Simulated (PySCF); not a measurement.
**From one method to the next for CH**

What do other methods print for CH?

Computed with PySCF 2.14.0. Level: method and basis as typed in the scripts.

3 further runs of the same task are left out: 3 that didn't finish.

## 1. Starting geometry

CH: 2 atoms, charge 0, spin multiplicity 2.

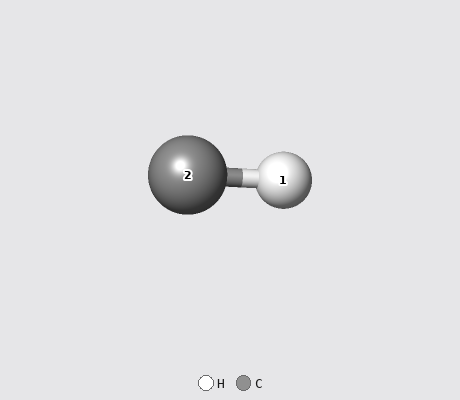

As it starts; hydrogen white, carbon grey; atoms are numbered from 1 in the order of the file.

## 2. The run that the others are compared with

File input.py:

```python
from pyscf import gto, scf

mol = gto.M(
    atom='H 0 0 0; C 0 0 1.03',
    basis='sto-3g',
    charge=0,
    spin=1,
    verbose=4,
)
mf = scf.ROHF(mol)
mf.kernel()
mf.nuc_grad_method().kernel()
mf.dip_moment()
print('orbital energies (hartree):', mf.mo_energy[..., max(0, mol.nelec[1]-3):mol.nelec[0]+3].round(4))
```

Launch:

```
> OMP_NUM_THREADS=1 python input.py
```

Log, shortened:

```text
[lines on the frontier levels of each cycle are left out]
PySCF version 2.14.0

[INPUT] verbose = 4
[INPUT] num. atoms = 2
[INPUT] num. electrons = 7
[INPUT] charge = 0
[INPUT] spin (= nelec alpha-beta = 2S) = 1
[INPUT] symmetry False subgroup None
[INPUT] Mole.unit = angstrom
[INPUT] Symbol           X                Y                Z      unit          X                Y                Z       unit  Magmom
[INPUT]  1 H      0.000000000000   0.000000000000   0.000000000000 AA    0.000000000000   0.000000000000   0.000000000000 Bohr   0.0
[INPUT]  2 C      0.000000000000   0.000000000000   1.030000000000 AA    0.000000000000   0.000000000000   1.946417908302 Bohr   0.0

nuclear repulsion = 3.08258569467961
number of shells = 4
number of NR pGTOs = 18
number of NR cGTOs = 6
basis = sto-3g
ecp = {}

******** <class 'pyscf.scf.rohf.ROHF'> ********
method = ROHF
initial guess = minao
damping factor = 0
level_shift factor = 0
DIIS = <class 'pyscf.scf.diis.CDIIS'>
diis_start_cycle = 1
diis_space = 8
diis_damp = 0
SCF conv_tol = 1e-09
SCF conv_tol_grad = None
SCF max_cycles = 50
direct_scf = True
direct_scf_tol = 1e-13
num. doubly occ = 3  num. singly occ = 1
Set gradient conv threshold to 3.16228e-05
init E= -37.4654600751449

cycle= 1 E= -37.758193931199  delta_E= -0.293  |g|= 0.0402  |ddm|= 1.27
cycle= 2 E= -37.7586048993506  delta_E= -0.000411  |g|= 0.00785  |ddm|= 0.0486
cycle= 3 E= -37.7586334229082  delta_E= -2.85e-05  |g|= 0.000945  |ddm|= 0.015
cycle= 4 E= -37.7586338834468  delta_E= -4.61e-07  |g|= 8.51e-06  |ddm|= 0.00211
cycle= 5 E= -37.7586338834798  delta_E= -3.3e-11  |g|= 1.32e-07  |ddm|= 1.43e-05
Extra cycle  E= -37.7586338834798  delta_E= -2.13e-14  |g|= 2.2e-08  |ddm|= 2.03e-07
converged SCF energy = -37.7586338834798

******** <class 'pyscf.grad.rohf.Gradients'> for <class 'pyscf.scf.rohf.ROHF'> ********
unit = Eh/Bohr
--------------- ROHF gradients ---------------
         x                y                z
0 H     0.0000000000    -0.0000000000     0.1073332102
1 C    -0.0000000000     0.0000000000    -0.1073332102
----------------------------------------------
Dipole moment(X, Y, Z, Debye): -0.00000, -0.00000, -1.23412
orbital energies (hartree): [-1.09705e+01 -7.88500e-01 -3.62900e-01 -5.20000e-03  2.40600e-01
  7.79700e-01]
```

Run time: 0.66 s. Hardware: 1 thread of Arm Neoverse V2, shared host; peak memory 0.11 GiB.

It gives: E(SCF) = -37.758634 Eh, 5 cycles, μ = 1.23 D, gradient on the second atom -0.1073 Eh/bohr.

The bond length is a typed value, not an optimised one.

## 3. O3lyp (ROKS)

Variant 1 changes functional: none (Hartree–Fock) → o3lyp; SCF type: ROHF → ROKS; step after the SCF: gradient → analyze.

File input.py:

```python
from pyscf import gto, dft

mol = gto.M(
    atom='H 0 0 0; C 0 0 1.03',
    basis='sto-3g',
    charge=0,
    spin=1,
    verbose=4,
)
mf = dft.ROKS(mol, xc='o3lyp')
mf.kernel()
mf.analyze()
print('orbital energies (hartree):', mf.mo_energy[..., max(0, mol.nelec[1]-3):mol.nelec[0]+3].round(4))
```

Launch:

```
> OMP_NUM_THREADS=1 python input.py
```

Log:

```text
[... 20 set-up lines left out, the same as in an earlier log ...]
******** <class 'pyscf.dft.roks.ROKS'> ********
method = ROKS
[... 13 set-up lines left out, the same as in an earlier log ...]
XC library pyscf.dft.libxc version 7.0.0
    S. Lehtola, C. Steigemann, M. J.T. Oliveira, and M. A.L. Marques.,  SoftwareX 7, 1–5 (2018)
XC functionals = o3lyp
    W.-M. Hoe, A. J. Cohen, and N. C. Handy.,  Chem. Phys. Lett. 341, 319–328 (2001)
    A. J. Cohen and N. C. Handy.,  Mol. Phys. 99, 607 (2001)
radial grids:
    Treutler-Ahlrichs [JCP 102, 346 (1995); DOI:10.1063/1.469408] (M4) radial grids
[... 1 set-up line left out, the same as in an earlier log ...]
becke partition: Becke, JCP 88, 2547 (1988); DOI:10.1063/1.454033
pruning grids: <function nwchem_prune>
grids dens level: 3
symmetrized grids: False
atomic radii adjust function: <function treutler_atomic_radii_adjust>
small_rho_cutoff = 0
[... 1 set-up line left out, the same as in an earlier log ...]
tot grids = 23928
init E= -37.894067260163

WARN: HOMO -0.0676237618901891 >= LUMO -0.0676237618901877

cycle= 1 E= -37.9506130924158  delta_E= -0.0565  |g|= 0.0617  |ddm|= 1.27
  HOMO = -0.0296942489757779  LUMO = -0.0175452981394802  gap/eV = 0.33059
cycle= 2 E= -37.9523584185588  delta_E= -0.00175  |g|= 0.0197  |ddm|= 0.173
  HOMO = -0.036723931782241  LUMO = -0.0248710698871603  gap/eV = 0.32253
cycle= 3 E= -37.9525257280098  delta_E= -0.000167  |g|= 0.00249  |ddm|= 0.0363
  HOMO = -0.0354450918001488  LUMO = -0.0236792416731559  gap/eV = 0.32017
cycle= 4 E= -37.9525282102983  delta_E= -2.48e-06  |g|= 2.95e-06  |ddm|= 0.00326
  HOMO = -0.0354473411884876  LUMO = -0.0236825799012769  gap/eV = 0.32014
cycle= 5 E= -37.9525282104427  delta_E= -1.44e-10  |g|= 9.24e-07  |ddm|= 0.000111
  HOMO = -0.035447344377313  LUMO = -0.0236825730099779  gap/eV = 0.32014
Extra cycle  E= -37.9525282105849  delta_E= -1.42e-10  |g|= 9.18e-07  |ddm|= 0.00011
converged SCF energy = -37.9525282105849
**** SCF Summaries ****
Total Energy =                         -37.952528210584852
Nuclear Repulsion Energy =               3.082585694679612
One-electron Energy =                  -57.117771845498133
Two-electron Energy =                   16.082657940233670
Two-electron Coulomb Energy =           21.862451231857897
DFT Exchange-Correlation Energy =       -5.779793291624228
HOMO-LUMO gap [eV] =                     0.320135735113598
**** MO energy ****
                Roothaan           | alpha              | beta
MO #1   energy= -9.82075806818262  | -9.82530672911283  | -9.81620940725244  occ= 2
MO #2   energy= -0.564585381951157 | -0.585506047677563 | -0.543664716224753 occ= 2
MO #3   energy= -0.178715514422186 | -0.196739271950345 | -0.160691756894032 occ= 2
MO #4   energy= -0.035447344377313 | -0.124468174811133 | 0.0535734861911797 occ= 1
MO #5   energy= -0.0236825730099779 | -0.0395841359475973 | -0.00778101020703107 occ= 0
MO #6   energy= 0.506606310507627  | 0.493349950758489  | 0.519862670256765  occ= 0
 ** Mulliken pop on meta-lowdin orthogonal AOs  **
 ** Mulliken pop  **
pop of  0 H 1s            0.99525
pop of  1 C 1s            1.99986
pop of  1 C 2s            1.77942
pop of  1 C 2px           0.93825
pop of  1 C 2py           0.06175
pop of  1 C 2pz           1.22547
 ** Mulliken atomic charges  **
charge of    0H =      0.00475
charge of    1C =     -0.00475
Dipole moment(X, Y, Z, Debye):  0.00000,  0.00000, -1.17287
orbital energies (hartree): [-9.8208 -0.5646 -0.1787 -0.0354 -0.0237  0.5066]
```

Run time: 0.83 s. Hardware: 1 thread of Arm Neoverse V2, shared host.

Result: E(SCF) = -37.952528 Eh, 5 cycles, μ = 1.17 D.

## 4. Mn15l (ROKS)

Variant 2 changes functional: none (Hartree–Fock) → mn15l; SCF type: ROHF → ROKS; step after the SCF: gradient → analyze.

File input.py:

```python
from pyscf import gto, dft

mol = gto.M(
    atom='H 0 0 0; C 0 0 1.03',
    basis='sto-3g',
    charge=0,
    spin=1,
    verbose=4,
)
mf = dft.ROKS(mol, xc='mn15l')
mf.kernel()
mf.analyze()
print('orbital energies (hartree):', mf.mo_energy[..., max(0, mol.nelec[1]-3):mol.nelec[0]+3].round(4))
```

Launch:

```
> OMP_NUM_THREADS=1 python input.py
```

Log, shortened:

```text
[lines on the frontier levels of each cycle are left out]
[... 37 set-up lines left out, the same as in an earlier log ...]
XC functionals = mn15l
    H. S. Yu, X. He, and D. G. Truhlar.,  J. Chem. Theory Comput. 12, 1280-1293 (2016)
    H. S. Yu, X. He, and D. G. Truhlar.,  J. Chem. Theory Comput. 12, 1280-1293 (2016)
[... 11 set-up lines left out, the same as in an earlier log ...]
init E= -37.6199096963234

cycle= 1 E= -37.6877067648452  delta_E= -0.0678  |g|= 0.0442  |ddm|= 1.28
cycle= 2 E= -37.6885019275438  delta_E= -0.000795  |g|= 0.0134  |ddm|= 0.112
cycle= 3 E= -37.6885832766707  delta_E= -8.13e-05  |g|= 0.000752  |ddm|= 0.0245
cycle= 4 E= -37.6885835126229  delta_E= -2.36e-07  |g|= 1.39e-05  |ddm|= 0.00101
cycle= 5 E= -37.6885835127222  delta_E= -9.93e-11  |g|= 2.3e-07  |ddm|= 3.04e-05
Extra cycle  E= -37.6885835127229  delta_E= -6.68e-13  |g|= 1.02e-07  |ddm|= 6.79e-06
converged SCF energy = -37.6885835127229
**** SCF Summaries ****
Total Energy =                         -37.688583512722893
Nuclear Repulsion Energy =               3.082585694679612
One-electron Energy =                  -57.083387813251619
Two-electron Energy =                   16.312218605849111
Two-electron Coulomb Energy =           21.825502216728779
DFT Exchange-Correlation Energy =       -5.513283610879668
**** MO energy ****
                Roothaan           | alpha              | beta
MO #1   energy= -9.69596078235291  | -9.70258579983144  | -9.68933576487441  occ= 2
MO #2   energy= -0.551171123356374 | -0.574470398258309 | -0.527871848454439 occ= 2
MO #3   energy= -0.161521722863579 | -0.183314705702793 | -0.139728740024369 occ= 2
MO #4   energy= -0.0132526203546768 | -0.0959305837051164 | 0.0694253430028925 occ= 1
MO #5   energy= 0.000601986591742177 | -0.0134895953312081 | 0.0146935685075623 occ= 0
MO #6   energy= 0.547487278448543  | 0.533947347129286  | 0.561027209767801  occ= 0
 ** Mulliken pop on meta-lowdin orthogonal AOs  **
 ** Mulliken pop  **
pop of  0 H 1s            1.01644
pop of  1 C 1s            1.99979
pop of  1 C 2s            1.76191
pop of  1 C 2px           0.98782
pop of  1 C 2py           0.01218
pop of  1 C 2pz           1.22186
 ** Mulliken atomic charges  **
charge of    0H =     -0.01644
charge of    1C =      0.01644
Dipole moment(X, Y, Z, Debye):  0.00000, -0.00000, -1.13558
orbital energies (hartree): [-9.696e+00 -5.512e-01 -1.615e-01 -1.330e-02  6.000e-04  5.475e-01]
```

Run time: 0.92 s. Hardware: 1 thread of Arm Neoverse V2, shared host.

Outcome: E(SCF) = -37.688584 Eh, 5 cycles, μ = 1.14 D.

## 5. CCSD(T)

Variant 3 changes step after the SCF: gradient → ccsd(t).

input.py: that of step 2 with these lines changed.

```diff
@@ -1,2 +1,2 @@
-from pyscf import gto, scf
+from pyscf import gto, scf, cc
 
@@ -11,3 +11,5 @@
 mf.kernel()
-mf.nuc_grad_method().kernel()
+mycc = cc.CCSD(mf)
+mycc.kernel()
+mycc.ccsd_t()
 mf.dip_moment()
```

Launch:

```
> OMP_NUM_THREADS=1 python input.py
```

Log, shortened:

```text
[lines on the frontier levels of each cycle are left out]
[... 36 set-up lines left out, the same as in an earlier log ...]
init E= -37.4654600751449

cycle= 1 E= -37.758193931199  delta_E= -0.293  |g|= 0.0402  |ddm|= 1.27
cycle= 2 E= -37.7586048993506  delta_E= -0.000411  |g|= 0.00785  |ddm|= 0.0486
cycle= 3 E= -37.7586334229082  delta_E= -2.85e-05  |g|= 0.000945  |ddm|= 0.015
cycle= 4 E= -37.7586338834468  delta_E= -4.61e-07  |g|= 8.51e-06  |ddm|= 0.00211
cycle= 5 E= -37.7586338834798  delta_E= -3.3e-11  |g|= 1.32e-07  |ddm|= 1.43e-05
Extra cycle  E= -37.7586338834798  delta_E= -2.13e-14  |g|= 2.2e-08  |ddm|= 2.03e-07
converged SCF energy = -37.7586338834798

WARN: RCCSD method does not support ROHF method. ROHF object is converted to UHF object and UCCSD method is called.

******** <class 'pyscf.cc.uccsd.UCCSD'> ********
CC2 = 0
CCSD nocc = (np.int64(4), np.int64(3)), nmo = (6, 6)
max_cycle = 50
direct = 0
conv_tol = 1e-07
conv_tol_normt = 1e-06
diis_space = 6
diis_start_cycle = 0
diis_start_energy_diff = 1e+09
Init t2, MP2 energy = -0.021128728759542
Init E_corr(UCCSD) = -0.0217761843852283
cycle = 1  E_corr(UCCSD) = -0.0306253757570454  dE = -0.00884919137  norm(t1,t2) = 0.0491442
cycle = 2  E_corr(UCCSD) = -0.0346418308139266  dE = -0.00401645506  norm(t1,t2) = 0.0269041
cycle = 3  E_corr(UCCSD) = -0.0391171557411446  dE = -0.00447532493  norm(t1,t2) = 0.0158676
cycle = 4  E_corr(UCCSD) = -0.0390281752813119  dE = 8.89804598e-05  norm(t1,t2) = 0.00362873
cycle = 5  E_corr(UCCSD) = -0.0391260294488076  dE = -9.78541675e-05  norm(t1,t2) = 0.00120027
cycle = 6  E_corr(UCCSD) = -0.0390855473578363  dE = 4.0482091e-05  norm(t1,t2) = 0.00016204
cycle = 7  E_corr(UCCSD) = -0.0390960801750539  dE = -1.05328172e-05  norm(t1,t2) = 5.31575e-05
cycle = 8  E_corr(UCCSD) = -0.0390955589167609  dE = 5.21258293e-07  norm(t1,t2) = 1.38872e-05
cycle = 9  E_corr(UCCSD) = -0.0390956980602237  dE = -1.39143463e-07  norm(t1,t2) = 1.86051e-06
cycle = 10  E_corr(UCCSD) = -0.0390956994840993  dE = -1.42387563e-09  norm(t1,t2) = 7.88591e-07
UCCSD converged
E(UCCSD) = -37.79772958296392  E_corr = -0.03909569948409931
UCCSD(T) correction = -3.10929832654176e-05
Dipole moment(X, Y, Z, Debye): -0.00000, -0.00000, -1.23412
orbital energies (hartree): [-1.09705e+01 -7.88500e-01 -3.62900e-01 -5.20000e-03  2.40600e-01
  7.79700e-01]
```

Wall time 0.77 s (1 thread of Arm Neoverse V2, shared host).

Outcome: E(SCF) = -37.758634 Eh (no change), 5 cycles, E(CCSD) − E(SCF) = -0.03910 Eh, (T) = -0.00003 Eh, μ = 1.23 D (of the SCF density).

## 6. SCF alone

Variant 4 changes step after the SCF: gradient → none.

input.py: that of step 2 with these lines changed.

```diff
@@ -11,3 +11,2 @@
 mf.kernel()
-mf.nuc_grad_method().kernel()
 mf.dip_moment()
```

Launch:

```
> OMP_NUM_THREADS=1 python input.py
```

Log, shortened:

```text
[lines on the frontier levels of each cycle are left out]
[... 36 set-up lines left out, the same as in an earlier log ...]
init E= -37.4654600751449

cycle= 1 E= -37.758193931199  delta_E= -0.293  |g|= 0.0402  |ddm|= 1.27
cycle= 2 E= -37.7586048993506  delta_E= -0.000411  |g|= 0.00785  |ddm|= 0.0486
cycle= 3 E= -37.7586334229082  delta_E= -2.85e-05  |g|= 0.000945  |ddm|= 0.015
cycle= 4 E= -37.7586338834468  delta_E= -4.61e-07  |g|= 8.51e-06  |ddm|= 0.00211
cycle= 5 E= -37.7586338834798  delta_E= -3.3e-11  |g|= 1.32e-07  |ddm|= 1.43e-05
Extra cycle  E= -37.7586338834798  delta_E= -2.13e-14  |g|= 2.2e-08  |ddm|= 2.03e-07
converged SCF energy = -37.7586338834798
Dipole moment(X, Y, Z, Debye): -0.00000, -0.00000, -1.23412
orbital energies (hartree): [-1.09705e+01 -7.88500e-01 -3.62900e-01 -5.20000e-03  2.40600e-01
  7.79700e-01]
```

It took 0.51 s on 1 thread of Arm Neoverse V2, shared host.

Result: E(SCF) = -37.758634 Eh (no change), 5 cycles, μ = 1.23 D.

## 7. MP2 (UHF)

Variant 5 changes step after the SCF: gradient → mp2; SCF type: ROHF → UHF; frozen orbitals: none → 1.

File input.py:

```python
from pyscf import gto, scf, mp

mol = gto.M(
    atom='H 0 0 0; C 0 0 1.03',
    basis='sto-3g',
    charge=0,
    spin=1,
    verbose=4,
)
mf = scf.UHF(mol)
mf.kernel()
mp.MP2(mf, frozen=1).kernel()
mf.dip_moment()
print('orbital energies (hartree):', [e[max(0, n-3):n+3].round(4) for e, n in zip(mf.mo_energy, mol.nelec)])
```

Launch:

```
> OMP_NUM_THREADS=1 python input.py
```

Log:

```text
[... 20 set-up lines left out, the same as in an earlier log ...]
******** <class 'pyscf.scf.uhf.UHF'> ********
method = UHF
[... 12 set-up lines left out, the same as in an earlier log ...]
number electrons alpha = 4  beta = 3
[... 1 set-up line left out, the same as in an earlier log ...]
init E= -37.4654600751449

[... the frontier-level lines of each cycle are left out ...]

cycle= 1 E= -37.758193931199  delta_E= -0.293  |g|= 0.0423  |ddm|= 1.27
cycle= 2 E= -37.7594944145791  delta_E= -0.0013  |g|= 0.0145  |ddm|= 0.0709
cycle= 3 E= -37.759726194237  delta_E= -0.000232  |g|= 0.00366  |ddm|= 0.0334
cycle= 4 E= -37.7597438036967  delta_E= -1.76e-05  |g|= 0.00108  |ddm|= 0.00841
cycle= 5 E= -37.7597460632463  delta_E= -2.26e-06  |g|= 0.000189  |ddm|= 0.00466
cycle= 6 E= -37.7597461287828  delta_E= -6.55e-08  |g|= 2.54e-06  |ddm|= 0.000983
cycle= 7 E= -37.7597461287878  delta_E= -4.97e-12  |g|= 1.35e-07  |ddm|= 5.08e-06
Extra cycle  E= -37.7597461287878  delta_E= -1.42e-14  |g|= 4.6e-08  |ddm|= 2.43e-07
converged SCF energy = -37.7597461287878  <S^2> = 0.75256827  2S+1 = 2.0025666

******** <class 'pyscf.mp.ump2.UMP2'> ********
nocc = (np.int64(3), np.int64(2)), nmo = (5, 5)
frozen orbitals 1
E(UMP2) = -37.7804395079747  E_corr = -0.0206933791869354
E(SCS-UMP2) = -37.7845781838121  E_corr = -0.0248320550243225
E_corr(same-spin) = 0
E_corr(oppo-spin) = -0.0206933791869354
Dipole moment(X, Y, Z, Debye):  0.00000,  0.00000, -1.23724
orbital energies (hartree): [array([-0.8371, -0.3878, -0.3438,  0.2202,  0.7629]), array([-10.9586,  -0.7445,  -0.3349,   0.2609,   0.3335,   0.7979])]
```

It took 0.65 s on 1 thread of Arm Neoverse V2, shared host.

Result: E(SCF) = -37.759746 Eh (-0.0303 eV from the base), 7 cycles, E(MP2) − E(SCF) = -0.02069 Eh, ⟨S²⟩ = 0.753, μ = 1.24 D (of the SCF density).

## 8. Comparison

| run | E(SCF) (hartree) | from base (eV) | cycles | gap, α spin (eV) | SCF dipole (D) | after the SCF |
| --- | --- | --- | --- | --- | --- | --- |
| base | -37.758634 | 0 | 5 | n/a | 1.23 | n/a |
| o3lyp (ROKS) | -37.952528 | not comparable | 5 | n/a | 1.17 | n/a |
| mn15l (ROKS) | -37.688584 | not comparable | 5 | n/a | 1.14 | n/a |
| CCSD(T) | -37.758634 | 0.0000 | 5 | n/a | 1.23 | CCSD(T) correlation -1.065 eV |
| SCF alone | -37.758634 | 0.0000 | 5 | n/a | 1.23 | n/a |
| MP2 (UHF) | -37.759746 | -0.0303 | 7 | 15.35 | 1.24 | MP2 correlation -0.563 eV, core frozen |

Wall time on 1 thread of Arm Neoverse V2, shared host, start-up included: base 0.66 s; o3lyp (ROKS) 0.83 s; mn15l (ROKS) 0.92 s; CCSD(T) 0.77 s; SCF alone 0.51 s; MP2 (UHF) 0.65 s.

**Reading.** Total energies of different functionals can't be compared with each other; differences within one functional can.
